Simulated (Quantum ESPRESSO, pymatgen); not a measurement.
# How much do settings move the PBE cell of SnO2 (Cassiterite)?, part 2 of 2

The experiment: a structure determination of SnO2 (Cassiterite) (doi:10.1107/S0108768197001468, 1997; from the Crystallography Open Database) gives coordinates of symmetry P4_2/mnm and, in the standard setting, a = 4.7374 Å, c = 3.1864 Å; the temperature isn't stated. The entry comes from a compilation or from a paper whose title names another subject. Of 4 other database entries left by a screen for date, conditions and known doubts (one for each paper, copies merged, outliers from papers on other subjects dropped), 4 agree within 0.3 % on the edges; their volumes differ by -0.1 to +0.6 %. The runs start from another database entry of the same phase, not among these (a = 4.7357 Å, c = 3.1873 Å). The calculations give a static lattice, without the thermal and zero-point expansion that the measured cell holds, so a cell somewhat smaller than measured can be the better one. The base settings aren't converged: a higher cutoff moves the PBE volume by -0.8 %. Before PBE is judged against this, how far do numerical settings move its result?

Plane-wave DFT relaxations.

So far, conv a (Å): step 2 (PBE, the base run (Quantum ESPRESSO, GBRV 1.5 ultrasoft)) 4.83; step 3 (k-mesh 3×3×4) 4.83; step 4 (cutoff 734.707 eV, other density grid) 4.81.

## Step 5: PBE, cutoff 408 eV

Level of this step: DFT, PBE, plane waves, GBRV 1.5 ultrasoft potentials, scalar-relativistic, no spin, cell and ions relaxed at zero pressure, no thermal or zero-point expansion (Quantum ESPRESSO).

This run takes the base input with another plane-wave cutoff, for wavefunctions and density alike. Stress converges more slowly with the basis than energy does, so cells feel a low cutoff first.

pw.in

```
&control
  calculation = 'vc-relax'
  pseudo_dir = './'
  outdir = './tmp'
  disk_io = 'none'
  tstress = .true.
  tprnfor = .true.
  forc_conv_thr = 3.89e-04
  etot_conv_thr = 1.0e-4
  nstep = 60
/
&system
  ibrav = 0
  nat = 6
  ntyp = 2
  ecutwfc = 30
  ecutrho = 180
  occupations = 'smearing'
  smearing = 'fd'
  degauss = 0.00367
/
&electrons
  conv_thr = 3.0e-08
  mixing_beta = 0.4
  electron_maxstep = 120
/
&ions
/
&cell
  press_conv_thr = 0.15
/
ATOMIC_SPECIES
  Sn 118.710 sn_pbe_v1.4.uspp.F.UPF
  O 15.999 o_pbe_v1.2.uspp.F.UPF
CELL_PARAMETERS angstrom
  4.73570000 0.00000000 0.00000000
  0.00000000 4.73570000 0.00000000
  0.00000000 0.00000000 3.18732000
ATOMIC_POSITIONS crystal
  Sn 0.00000000 0.00000000 0.00000000
  Sn 0.50000000 0.50000000 0.50000000
  O 0.30530000 0.30530000 0.00000000
  O 0.19470000 0.80530000 0.50000000
  O 0.69470000 0.69470000 0.00000000
  O 0.80530000 0.19470000 0.50000000
K_POINTS automatic
  6 6 8 0 0 0
```

Run with:

```console
$ OMP_NUM_THREADS=1 mpirun -n 4 pw.x -nk 4 -in pw.in > pw.x.log
```

Output:

```text
[banner, memory and clock lines left out]
Program PWSCF v.7.5 starts

          URL

     Message from routine setup:
     using ibrav=0 with symmetry is DISCOURAGED, use correct ibrav instead

     G-vector sticks info

     bravais-lattice index     =            0
     lattice parameter (alat)  =       8.9492  a.u.
     unit-cell volume          =     482.3815 (a.u.)^3
     number of atoms/cell      =            6
[...]
Total force =     0.000233     Total SCF correction =     0.000003

     Computing stress (Cartesian axis) and pressure

          total   stress  (Ry/bohr**3)                   (kbar)     P=      -26.05
[...]
0.00000000  -0.00021093   0.00000000            0.00      -31.03        0.00
   0.00000000   0.00000000  -0.00010940            0.00        0.00      -16.09

     Message from routine punch:
     Nothing written, as per user request (disk_io='none')

     [... timings left out ...]
[key lines of the parts left out:]
!    total energy              =    -447.69444760 Ry
the Fermi energy is    10.7807 ev
convergence has been achieved in  12 iterations
```

Elapsed: 78 s, on 4 MPI ranks of Arm Neoverse N1, shared host; peak memory 0.31 GiB; 5.2 min of CPU time.

Conventional cell: a = 4.6753 Å (-1.31 %), c = 3.1816 Å (-0.15 %); volume 11.591 Å³ an atom.

The last calculation, on a fresh basis, leaves -2.60 GPa. So large a residue means that the walk and the final basis disagree, and the cell can't be trusted at this setting.

PBE, cutoff 408 eV: volume error -2.8 %, against +5.6 % for PBE; the edges move by 3.18 % at most.

It is left out of the comparison.

## Step 6: PBE, k-mesh 8×8×10

This run takes the base input with another k-mesh, to see whether the cell has converged in Brillouin-zone sampling.

pw.in, as its differences from that of step 5:

```diff
@@ -15,4 +15,4 @@
   ntyp = 2
-  ecutwfc = 30
-  ecutrho = 180
+  ecutwfc = 40
+  ecutrho = 240
   occupations = 'smearing'
@@ -46,2 +46,2 @@
 K_POINTS automatic
-  6 6 8 0 0 0
+  8 8 10 0 0 0
```

Output:

```text
[banner, memory and clock lines left out]
Program PWSCF v.7.5 starts

          URL

     Message from routine setup:
     using ibrav=0 with symmetry is DISCOURAGED, use correct ibrav instead

     G-vector sticks info

     bravais-lattice index     =            0
     lattice parameter (alat)  =       8.9492  a.u.
     unit-cell volume          =     482.3815 (a.u.)^3
     number of atoms/cell      =            6
[...]
SCF correction compared to forces is large: reduce conv_thr to get better values

     Computing stress (Cartesian axis) and pressure

          total   stress  (Ry/bohr**3)                   (kbar)     P=        1.27
[...]
0.00000000   0.00000947   0.00000000            0.00        1.39        0.00
   0.00000000   0.00000000   0.00000687            0.00        0.00        1.01

     Message from routine punch:
     Nothing written, as per user request (disk_io='none')

     [... timings left out ...]
[key lines of the parts left out:]
!    total energy              =    -447.80408755 Ry
the Fermi energy is     9.1278 ev
convergence has been achieved in  12 iterations
```

Wall time 5.9 min (4 MPI ranks); peak memory 0.44 GiB.

Conventional cell: a = 4.8287 Å (+1.93 %), c = 3.2401 Å (+1.68 %); volume 12.591 Å³ an atom.

PBE, k-mesh 8×8×10: volume error +5.6 %, against +5.6 % for PBE; the edges move by 0.00 % at most.

## Step 7: PBE (QE, PseudoDojo)

Quantum ESPRESSO runs PBE again with another set of potentials, PseudoDojo 0.4.1 norm-conserving, and a cutoff of 1143 eV that wasn't tested.

pw.in, as its differences from that of step 6:

```diff
@@ -15,4 +15,4 @@
   ntyp = 2
-  ecutwfc = 40
-  ecutrho = 240
+  ecutwfc = 84
+  ecutrho = 336
   occupations = 'smearing'
@@ -32,4 +32,4 @@
 ATOMIC_SPECIES
-  Sn 118.710 sn_pbe_v1.4.uspp.F.UPF
-  O 15.999 o_pbe_v1.2.uspp.F.UPF
+  Sn 118.710 Sn.upf
+  O 15.999 O.upf
 CELL_PARAMETERS angstrom
@@ -46,2 +46,2 @@
 K_POINTS automatic
-  8 8 10 0 0 0
+  6 6 8 0 0 0
```

Output:

```text
[banner, memory and clock lines left out]
Program PWSCF v.7.5 starts

          URL

     Message from routine setup:
     using ibrav=0 with symmetry is DISCOURAGED, use correct ibrav instead

     G-vector sticks info

     bravais-lattice index     =            0
     lattice parameter (alat)  =       8.9492  a.u.
     unit-cell volume          =     482.3815 (a.u.)^3
     number of atoms/cell      =            6
[...]
SCF correction compared to forces is large: reduce conv_thr to get better values

     Computing stress (Cartesian axis) and pressure

          total   stress  (Ry/bohr**3)                   (kbar)     P=        0.70
[...]
0.00000000   0.00000500   0.00000000            0.00        0.74        0.00
   0.00000000   0.00000000   0.00000436            0.00        0.00        0.64

     Message from routine punch:
     Nothing written, as per user request (disk_io='none')

     [... timings left out ...]
[key lines of the parts left out:]
!    total energy              =    -447.59043509 Ry
the Fermi energy is     9.2282 ev
convergence has been achieved in  10 iterations
```

Run time: 8.2 min. Hardware: 4 MPI ranks; peak memory 0.51 GiB.

Conventional cell: a = 4.8337 Å (+2.03 %), c = 3.2470 Å (+1.90 %); volume 12.644 Å³ an atom.

PBE (QE, PseudoDojo): volume error +6.1 %, against +5.6 % for PBE; the edges move by 0.22 % at most; the base run's own cutoff isn't converged, which accounts for part at most of it.

## Step 8: All runs together

```csv
run,Δa (%),Δc (%),c/a,ΔV (%),largest atom shift from the start (Å),wall time
PBE,+1.93,+1.68,0.6710,+5.6,0.009,3.3 min
"PBE, k-mesh 3×3×4",+1.89,+1.69,0.6712,+5.6,0.009,57 s
"PBE, cutoff 735 eV",+1.57,+1.53,0.6723,+4.7,0.008,4.4 min
"PBE, k-mesh 8×8×10",+1.93,+1.68,0.6710,+5.6,0.009,5.9 min
"PBE (QE, PseudoDojo)",+2.03,+1.90,0.6717,+6.1,0.010,8.2 min
```

The measured c/a is 0.6726. Shifts are changes of fractional coordinates times the final cell. Quantum ESPRESSO times are on 4 MPI ranks of Arm Neoverse N1, shared host.

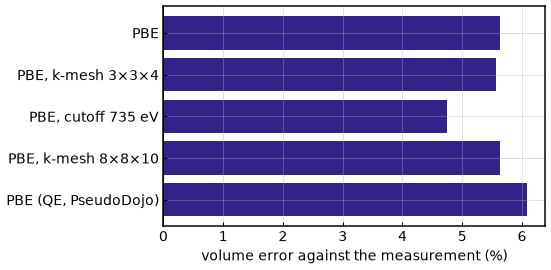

Volume error of each run; bars to the left are cells smaller than measured.

## Step 9: Summary of results

| Property | Result |
| --- | --- |
| measured volume | 11.919 Å³ an atom |
| PBE, base settings | 12.591 Å³ an atom (+5.6 %) |
| range over the runs of the table | +4.7 to +6.1 % |

Among the runs of the table, settings and potentials move the PBE volume by 0.9 points at most (PBE, cutoff 735 eV) and single edges by 0.36 %, against a volume error of +5.6 % in the base run. A denser mesh and a higher cutoff move no edge by more than 0.36 %, so the base run isn't converged beyond that, and a plateau wasn't shown. With other potentials the volume differs by +0.4 points (PBE (QE, PseudoDojo)); against the run at the higher cutoff the differences are +1.3 points. Thermal and zero-point motion add to the measured volume, from a few tenths of a percent in stiff or open networks to a few percent in soft salts, soft metals and crystals of the lightest elements. A static lattice lacks it, so the fair target lies below the measured volume, by an amount that wasn't calculated. The other entries differ from the reference by up to 0.6 % in volume. The series held 9 more runs that this account leaves out, of which 2 used unsound settings on purpose. Their results may lie outside the ranges given here.

[Logs are printed without paths, hosts, clocks, repeated set-up lines and the standing remarks that a program may print on its own settings, such as how far it seeks lower states.]

[Hosts, paths, dates, database ids (printed as entryN), source tags and the programs' standing remarks are cut or masked in the printed files.]

[Quantum ESPRESSO's closing line is left out.]
